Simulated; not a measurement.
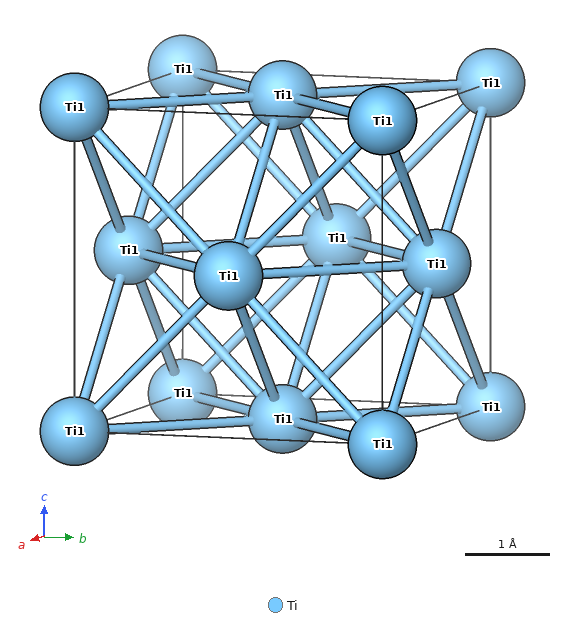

The input geometry (ball-and-stick view of the cell 4 times as large as that of the calculation, set on its symmetry axes, seen slightly off an axis; atoms are numbered from 1 in the order of the input).

## Ti: geometry relaxation

System: Ti (Fm-3m, 1 atom in the cell).
Method: DFT PBEsol, scalar-relativistic, plane waves, PAW, no spin polarisation.

The structure was made by swapping elements on the sites of another compound; it need not be a known phase. It belongs to a series of runs on one base structure; here: V -> Ti on all its sites, cell and atoms relaxed. Figures and captions count atoms from 1; the log counts them from 0 in places.

Input file:
```yaml
crystal:
  lattice:
    - [0.0, 1.9436777957, 1.9436777957]
    - [1.9436777957, 0.0, 1.9436777957]
    - [1.9436777957, 1.9436777957, 0.0]
  atoms:
    - { symbol: Ti, position: [0.0, 0.0, 0.0] }
basis:
  ecutwfc: 420
kpoints:
  mp_grid: { grid: [8, 8, 8] }
hamiltonian:
  xc: pbesol
scf:
  occupations: { method: gaussian, width: 0.1 }
output:
  forces: true
  stress: true
  eigenvalues: true
relax:
  adjacent_minimum: "off"
  f_tol: 0.05
  max_steps: 60
  cell: { stress_tol: 0.5 }
```

Run on 1 thread of an Arm (aarch64) CPU, shared host.

What the program printed:
```
Engine: dft, aarch64-unknown-linux-gnu
Pseudopotentials: kind: paw
Pseudopotential: Ti, paw, valence charge 12, recommended cutoff 420 eV (normal), Ti.paw
Functional definition: PBEsol
  exchange = pbesol_x
  correlation = pbesol_c
Crystal: 1 atoms, lattice volume = 14.686 Å³
Basis set: ecut = 420 eV, 283 PW (Γ), exchange–correlation on 40×40×40 points (8 copies of the dense FFT grid, shifted against one another)
Bands: 10, of which v1, the nominal top of the filled ones, is band 6 counted from 1 (5 counted from 0)
Symmetry: 48 space group operations
Space group: Fm-3m (ITA 225), of the structure as read, at distance tolerance 2.4e-5 Å
k-points: 29 of 512
Non-local potential: Ti, projectors of the file, l = 0: 3, l = 1: 2, l = 2: 3, l = 3: 1
PAW form: soft (Blöchl's): semilocal exchange-correlation on the pseudo side does not see the compensation charge
PAW frozen core: Ti, regenerated for the run's functional, and the local potential with it (the file was generated under x = pbe(κ = 0.804, μ = 0.2195149727645171), c = pbe(β = 0.06672455060314922))
PAW one-centre angular grid: Ti, 590 points (default); XC on 64 Gauss nodes
Initial density: superposition of atomic densities (neutral atoms: chi_scale 0, normalization atom), corrected by the library's trained network
Initial wavefunctions: pseudopotential atomic-orbital guess
Functional: x = pbesol(κ = 0.804, μ = 0.12345679012345678), c = pbesol(β = 0.046)
SCF iter   1: F=—  HF=-2473.741481 eV  |F-HF|=—  |Δ(HF+E_count)|=         —  Δρ=8.15e-3  dr2=6.30e-3  ethr=1.77e-3  ⟨swp⟩=4.4  Hψ=1494  notcnv=0
preconditioner: auto → none  [metal: Δε(μ)=0.043 eV  Ē_g=4.910 eV  σ=0.100 eV  W_gap=0.24  n_scr=0 (ndim 8)  ℏωp=19.4 eV  f_vac=0.000  D(μ)=1.67/eV (n_scr^D=14)]
SCF iter   2: F=—  HF=-2473.739460 eV  |F-HF|=—  |Δ(HF+E_count)|=   2.02e-3  Δρ=2.78e-3  dr2=4.14e-4  ethr=5.25e-5  ⟨swp⟩=3.0  Hψ=780  notcnv=0  defer=3
SCF iter   3: F=—  HF=-2473.739398 eV  |F-HF|=—  |Δ(HF+E_count)|=   6.25e-5  Δρ=1.41e-3  dr2=7.07e-5  ethr=3.45e-6  ⟨swp⟩=2.9  Hψ=456  notcnv=0  defer=3
SCF iter   4: F=—  HF=-2473.739411 eV  |F-HF|=—  |Δ(HF+E_count)|=   1.35e-5  Δρ=3.12e-4  dr2=3.32e-6  ethr=5.89e-7  ⟨swp⟩=1.0  Hψ=287  notcnv=0  defer=3
iter 5 did not close the SCF: its close was put off for the readings that it lacked (scf_convergence_deferred on its scf_iter line)
SCF iter   5: F=-2473.739412 eV  HF=-2473.739412 eV  |F-HF|=3.37e-9  |Δ(HF+E_count)|=   7.99e-7  Δρ=3.39e-5  dr2=4.68e-8  ethr=2.76e-8  ⟨swp⟩=1.0  Hψ=287  notcnv=0  defer=3
SCF iter   6: F=-2473.739412 eV  HF=-2473.739412 eV  |F-HF|=8.00e-11  |Δ(HF+E_count)|=   4.92e-9  Δρ=2.11e-6  dr2=2.57e-10  ethr=3.90e-10  ⟨swp⟩=2.3  Hψ=876  notcnv=0
SCF 1 converged in 6 iterations: F = -2473.739412 eV  dr2 = 2.57e-10
  greatest PAW one-centre occupation: 0.999 electrons in one spin orbital (limit 2), on the Ti atom at site 0 (counted from 0), in its partial waves of l = 0
relax step   1: F+E_penalty+E_count = -2473.73941210 eV  Δ(F+E_penalty+E_count) = +0.000e0 eV  max|allowed force component| = 0.000e0 eV/Å  Δτ_max = 0.0000 Å  P = +17.652 GPa  Ω = 14.686 Å³  (6 SCF iters, dr2 threshold 1.00e-7 eV, accepted)
Crystal: 1 atoms, lattice volume = 16.940 Å³
Basis set: ecut = 420 eV, 331 PW (Γ), exchange–correlation on 40×40×40 points (8 copies of the dense FFT grid, shifted against one another)
Initial density: handed on by an earlier stage of this run
Initial wavefunctions: those handed on with the density
iter 1 solved again at ethr=9.99e-6 eV; its pass at ethr=3.10e-3 eV (dr2=1.20e-3 eV) is discarded
SCF iter   1: F=—  HF=-2473.835929 eV  |F-HF|=—  |Δ(HF+E_count)|=         —  Δρ=3.07e-3  dr2=1.27e-3  ethr=9.99e-6  ⟨swp⟩=1.0  Hψ=2136  notcnv=0
preconditioner: auto → none  [insulator: Δε(μ)=0.103 eV  Ē_g=4.209 eV  σ=0.100 eV  W_gap=0.53  n_scr=0 (ndim 8)  ℏωp=18.0 eV  f_vac=0.000  D(μ)=1.50/eV (n_scr^D=14)  ε∞_Penn≈19.4]
SCF iter   2: F=—  HF=-2473.837027 eV  |F-HF|=—  |Δ(HF+E_count)|=   1.10e-3  Δρ=1.93e-3  dr2=2.87e-4  ethr=9.99e-6  ⟨swp⟩=2.9  Hψ=474  notcnv=0
SCF iter   3: F=—  HF=-2473.837430 eV  |F-HF|=—  |Δ(HF+E_count)|=   4.03e-4  Δρ=4.90e-4  dr2=1.88e-5  ethr=2.39e-6  ⟨swp⟩=2.0  Hψ=423  notcnv=0
SCF iter   4: F=—  HF=-2473.837541 eV  |F-HF|=—  |Δ(HF+E_count)|=   1.11e-4  Δρ=7.95e-5  dr2=1.01e-6  ethr=1.57e-7  ⟨swp⟩=2.4  Hψ=468  notcnv=0
SCF iter   5: F=-2473.837540 eV  HF=-2473.837540 eV  |F-HF|=7.94e-10  |Δ(HF+E_count)|=   3.23e-7  Δρ=3.57e-6  dr2=1.48e-9  ethr=8.33e-10  ⟨swp⟩=5.2  Hψ=1386  notcnv=0
SCF 2 converged in 5 iterations: F = -2473.837540 eV  dr2 = 1.48e-9
relax step   2: F+E_penalty+E_count = -2473.83754032 eV  Δ(F+E_penalty+E_count) = -9.813e-2 eV  max|allowed force component| = 0.000e0 eV/Å  Δτ_max = 0.0000 Å  P = -1.878 GPa  Ω = 16.940 Å³  energy of the carried Pulay correction = -1.977e-4 eV  (5 SCF iters, dr2 threshold 1.00e-7 eV, accepted)
Crystal: 1 atoms, lattice volume = 16.694 Å³
iter 1 solved again at ethr=2.64e-7 eV; its pass at ethr=3.10e-3 eV (dr2=3.16e-5 eV) is discarded
SCF iter   1: F=—  HF=-2473.839185 eV  |F-HF|=—  |Δ(HF+E_count)|=         —  Δρ=4.47e-4  dr2=3.35e-5  ethr=2.64e-7  ⟨swp⟩=2.0  Hψ=1977  notcnv=0
preconditioner: auto → none  [insulator: Δε(μ)=0.113 eV  Ē_g=4.295 eV  σ=0.100 eV  W_gap=0.57  n_scr=0 (ndim 8)  ℏωp=18.2 eV  f_vac=0.000  D(μ)=1.39/eV (n_scr^D=14)  ε∞_Penn≈18.9]
SCF iter   2: F=—  HF=-2473.839185 eV  |F-HF|=—  |Δ(HF+E_count)|=   6.21e-7  Δρ=2.40e-4  dr2=4.60e-6  ethr=2.64e-7  ⟨swp⟩=2.8  Hψ=472  notcnv=0
SCF iter   3: F=—  HF=-2473.839187 eV  |F-HF|=—  |Δ(HF+E_count)|=   1.76e-6  Δρ=7.92e-5  dr2=3.44e-7  ethr=3.83e-8  ⟨swp⟩=2.1  Hψ=412  notcnv=0
SCF iter   4: F=-2473.839189 eV  HF=-2473.839189 eV  |F-HF|=3.28e-8  |Δ(HF+E_count)|=   1.49e-6  Δρ=1.35e-5  dr2=1.61e-8  ethr=8.33e-10  ⟨swp⟩=5.4  Hψ=1372  notcnv=0
SCF 3 converged in 4 iterations: F = -2473.839189 eV  dr2 = 1.61e-8
relax step   3: F+E_penalty+E_count = -2473.83918864 eV  Δ(F+E_penalty+E_count) = -1.648e-3 eV  max|allowed force component| = 0.000e0 eV/Å  Δτ_max = 0.0000 Å  P = -0.224 GPa  Ω = 16.694 Å³  energy of the carried Pulay correction = -1.775e-4 eV  (4 SCF iters, dr2 threshold 1.00e-7 eV, accepted)
Initial wavefunctions: pseudopotential atomic-orbital guess (no wavefunctions were taken with the density)
iter 1 solved again at ethr=1.18e-8 eV; its pass at ethr=3.10e-3 eV (dr2=1.42e-6 eV) is discarded
SCF iter   1: F=—  HF=-2473.839827 eV  |F-HF|=—  |Δ(HF+E_count)|=         —  Δρ=5.60e-4  dr2=1.29e-6  ethr=1.18e-8  ⟨swp⟩=2.9  Hψ=2303  notcnv=0
preconditioner: auto → none  [insulator: Δε(μ)=0.113 eV  Ē_g=4.292 eV  σ=0.100 eV  W_gap=0.56  n_scr=0 (ndim 8)  ℏωp=18.2 eV  f_vac=0.000  D(μ)=1.40/eV (n_scr^D=14)  ε∞_Penn≈18.9]
SCF iter   2: F=—  HF=-2473.839831 eV  |F-HF|=—  |Δ(HF+E_count)|=   3.90e-6  Δρ=2.81e-4  dr2=4.75e-7  ethr=1.08e-8  ⟨swp⟩=2.7  Hψ=455  notcnv=0
SCF iter   3: F=—  HF=-2473.839832 eV  |F-HF|=—  |Δ(HF+E_count)|=   9.58e-7  Δρ=4.96e-5  dr2=2.62e-7  ethr=3.96e-9  ⟨swp⟩=2.0  Hψ=346  notcnv=0
SCF iter   4: F=—  HF=-2473.839832 eV  |F-HF|=—  |Δ(HF+E_count)|=   8.42e-8  Δρ=7.82e-6  dr2=1.20e-9  ethr=2.19e-9  ⟨swp⟩=2.1  Hψ=417  notcnv=0
SCF iter   5: F=-2473.839832 eV  HF=-2473.839832 eV  |F-HF|=4.55e-13  |Δ(HF+E_count)|=   1.04e-9  Δρ=2.40e-7  dr2=2.07e-12  ethr=8.33e-12  ⟨swp⟩=3.9  Hψ=798  notcnv=0
SCF 4 converged in 5 iterations: F = -2473.839832 eV  dr2 = 2.07e-12
relax step   4: F+E_penalty+E_count = -2473.83983192 eV  Δ(F+E_penalty+E_count) = -6.433e-4 eV  max|allowed force component| = 0.000e0 eV/Å  Δτ_max = 0.0000 Å  P = -0.095 GPa  Ω = 16.694 Å³  stress off target by 9.50e-2 GPa  SCF on the basis re-selected at this cell (its energy is not comparable with the rows above)  (5 SCF iters)
```

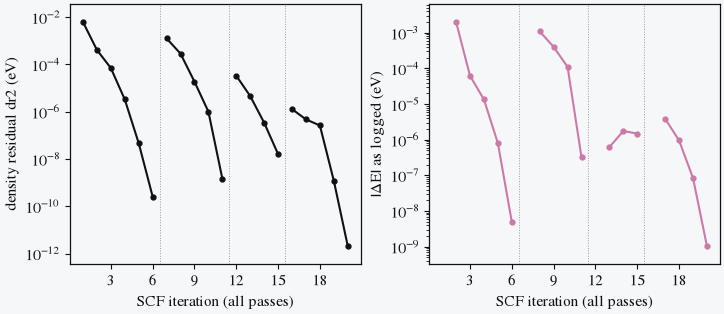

Convergence of the self-consistent field: density residual dr2 and size of the energy change against the SCF iteration. The dotted lines part the SCF passes of the relaxation: geometry steps, rejected trials and re-solves on a re-selected basis. The passes take 6, 5, 4 and 5 iterations.

```
basis re-selected at this cell: Δ(F+E_penalty+E_count) = -6.433e-4 eV, ΔP = +0.129 GPa vs the last step (what re-selecting the basis moved, of the pressure what is left beyond the Pulay correction that the steps carried, after the strain that the cell walked since its last selection, with what the two solves' SCF thresholds leave and, on support functions, any second-order correction that the steps lacked; it is no measure of the basis error at this ecutwfc). This SCF's stress stands 9.50e-2 GPa from its target on what of the cell is left free (relax.cell.stress_tol is 5.00e-1 GPa) and its largest allowed force component is 0.00e0 eV/Å (relax.f_tol is 5.00e-2 eV/Å): within both
SCF converged after 5 iterations
Free energy (F): -2473.839832 eV
Harris-Foulkes:  -2473.839832 eV  (|F-HF|=4.55e-13)
Internal energy: -2473.832841 eV  (E = F + TS)
E sigma→0 (E₀):  -2473.836336 eV
Entropy (-TS):   -0.006991 eV (-6.991 meV/atom)
Fermi energy:    13.795030 eV
--- Per-component energies (eV) ---
  E_band       = -149.469894
  E_kinetic    = 273.211602
  E_local      = -791.277472  (includes V_loc(G=0)·N_el)
  E_nonlocal   = 9.491501
  E_hartree    = 325.815489
  E_xc         = -96.923697
  E_vxc        = -121.804108  (∫ρ·V_xc dr)
  E_paw        = -1022.622147  (= ΣΔE_a)
  E_vpaw       = -170.722507  (= ΣTr[D̂ρ^β])
  E_aug_tail   = 0.000110  (compensation charges beyond the density's cutoff)
  E_ewald      = -1171.667611
  E_core_change = 0.139384  (= ΣΔE_core)
  E_smearing   = -0.006991  (= −TS)
  E_closure    = 0.000000  (closes the sum)
  Σ components = -2473.839832   (vs F -2473.839832, Δ=0.00e0)
--- Forces (eV/Å), atoms counted from 1 ---
  atom   1  Ti    -0.00000000     0.00000000    -0.00000000
  max |Σ_I F_I| component: 4.93e-32 eV/Å
--- Stress (GPa, compression-positive) ---
       -0.095047      -0.000000      -0.000000
       -0.000000      -0.095047       0.000000
       -0.000000       0.000000      -0.095047
  P = ⅓ Tr σ = -0.0950 GPa (-0.950 kbar)
--- Band table (eV; the first three rows and the last of 29) ---
  k-point 0: bands = ["-42.6079", "-18.5290", "-18.5290", "-18.5290", "7.6075", "14.6661", "14.6661", "14.6661", "16.3890", "16.3890"]
  k-point 1: bands = ["-42.5866", "-18.6466", "-18.5436", "-18.5436", "8.1205", "14.3624", "14.8352", "14.8352", "16.2923", "16.2923"]
  k-point 2: bands = ["-42.5346", "-18.9244", "-18.5786", "-18.5786", "9.4423", "13.8362", "14.9332", "14.9332", "16.4690", "16.4690"]
  k-point 28: bands = ["-42.4120", "-19.0283", "-19.0283", "-18.8119", "12.1473", "13.3684", "13.3684", "15.9858", "17.8466", "22.5070"]
--- Relaxed structure (3 steps of the walk, 3 accepted, 1 SCFs on fresh bases) ---
  F+E_penalty+E_count = -2473.83983192 eV   max|allowed force component| = 0.000e0 eV/Å   (the final SCF, on the basis selected at the relaxed cell)
  cell:  # Å, volume = 16.6939 Å³
    - [-1.7196880611022612e-34, 2.0285053216862616, 2.0285053216862616]
    - [2.0285053216862616, -2.420301715625405e-34, 2.0285053216862616]
    - [2.0285053216862616, 2.0285053216862616, 2.229225264391821e-34]
  atoms:
    - { symbol: Ti, position: [0.0, 0.0, 0.0] }
```

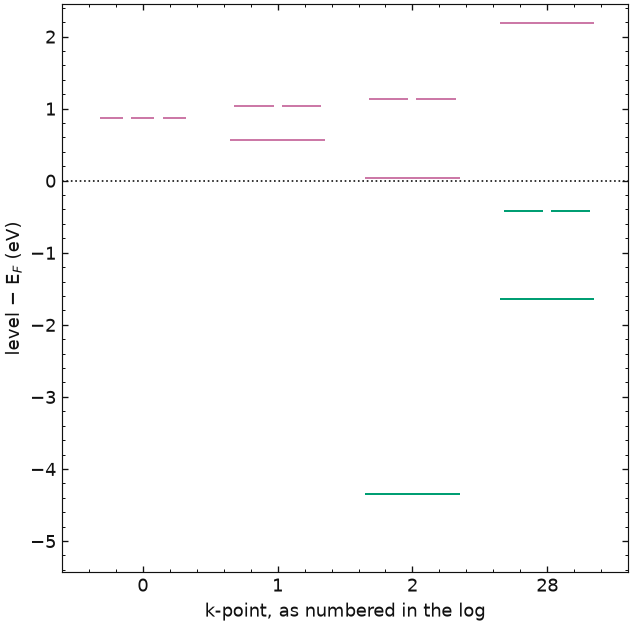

Kohn–Sham levels near the Fermi level (dotted) at the few k-points that the log prints; levels within 0.02 eV of each other stand side by side. The system is metallic on the full mesh.

Results in brief:

| quantity | value |
| --- | --- |
| outcome | converged |
| space group (tolerance 0.01 Å) | Fm-3m (225) |
| electrons treated | 12 |
| free energy | −2473.8398 eV |
| Fermi energy | 13.795 eV |
| gap on the k-point mesh | none (metallic) |
| pressure | −0.10 GPa |
| final volume | 16.69 Å³ |
| largest force (length of the vector) at the end | under 0.001 eV/Å |
| final cell | a = 2.869 Å, b = 2.869 Å, c = 2.869 Å, α = 60.00°, β = 60.00°, γ = 60.00° |
| wall time | 2.2 s |
| peak memory | 0.26 GiB |
